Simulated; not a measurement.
```cif
data_structure
_symmetry_space_group_name_H-M 'P 1'
_symmetry_Int_Tables_number 1
_cell_length_a 6.0573
_cell_length_b 6.0573
_cell_length_c 4.7540
_cell_angle_alpha 90.000
_cell_angle_beta 90.000
_cell_angle_gamma 120.000
_cell_volume 151.06
loop_
_atom_site_label
_atom_site_type_symbol
_atom_site_fract_x
_atom_site_fract_y
_atom_site_fract_z
_atom_site_occupancy
Zr1 Zr 0.66667 0.33333 0.25000 1
Zr2 Zr 0.33333 0.66667 0.75000 1
Ti1 Ti 0.32074 0.16037 0.75000 1
Ti2 Ti 0.83963 0.16037 0.75000 1
Ti3 Ti 0.83963 0.67926 0.75000 1
Ti4 Ti 0.67926 0.83963 0.25000 1
Ti5 Ti 0.16037 0.83963 0.25000 1
Ti6 Ti 0.16037 0.32074 0.25000 1
```

Space group P6_3/mmc. The cell comes from a database of computed structures, not from a measurement.

These are results of DFT r2SCAN, scalar-relativistic, plane waves, PAW, not measurements.

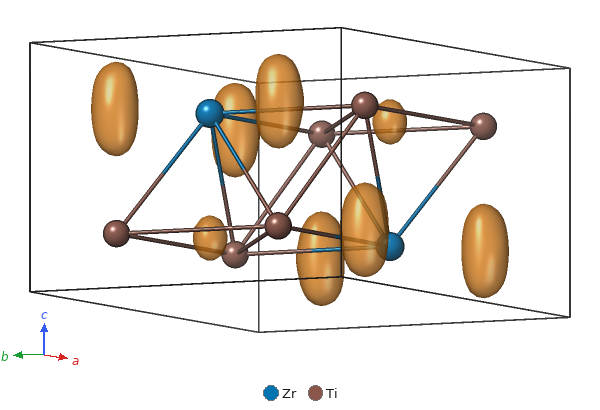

ZrTi3. Density of the crystal less the sum of free-atom densities: orange surfaces at +0.05, none at −0.05 e/Å³, in the conventional cell seen at an oblique angle (the regions close to the nuclei are left out). Cores are masked to 1.0 Å (Zr) and 1.0 Å (Ti).

In a PAW calculation such maps are meaningful between the atoms, not at the nuclei.

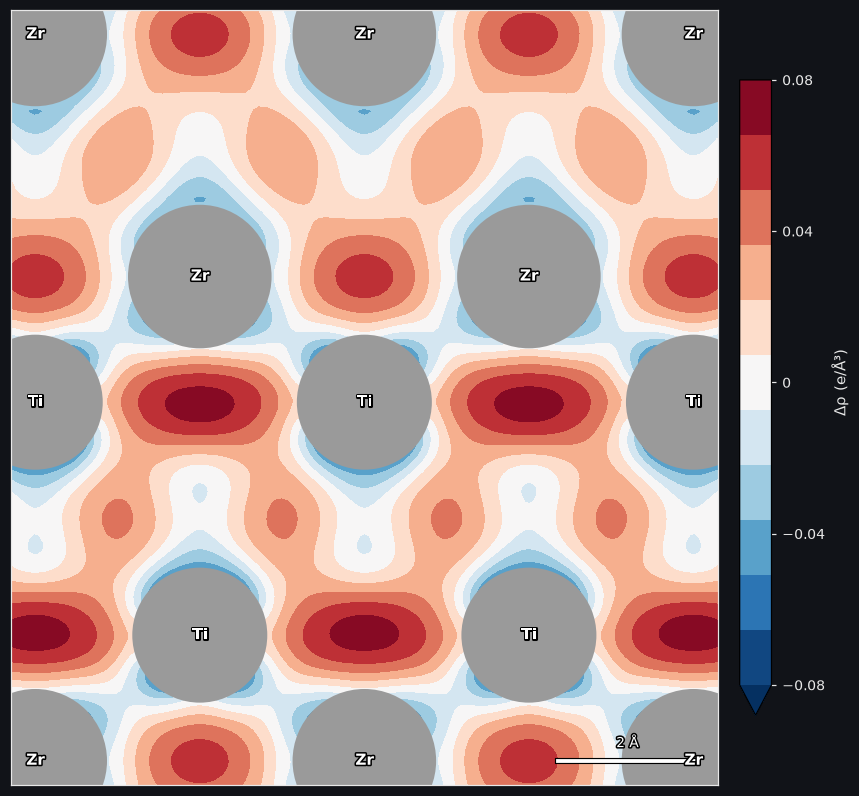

Also shown: a map on the (110) plane of the conventional cell, with grey discs over the atomic cores.

### Where does charge go when the atoms form this crystal?

Ti–Ti (2.91 Å): Δρ is +0.009 e/Å³ at the midpoint (this contact isn't in the plane drawn). Ti–Zr (2.99 Å): Δρ is −0.010 e/Å³ at the midpoint. Over the whole cell, outside the masked cores, the largest gain, 0.07 e/Å³, lies 1.7 Å from a titanium nucleus and 1.9 Å from a zirconium one, and the largest loss lies at the edge of the masked core of Ti. The rearranged charge, half the integral of |Δρ|, is about 0.23 e an atom.

### Metal or insulator at this level?

It is metallic at this level of theory.

The run took 3.6 min on 2 threads of Arm Neoverse N1, on a shared host, peak memory 0.89 GiB.
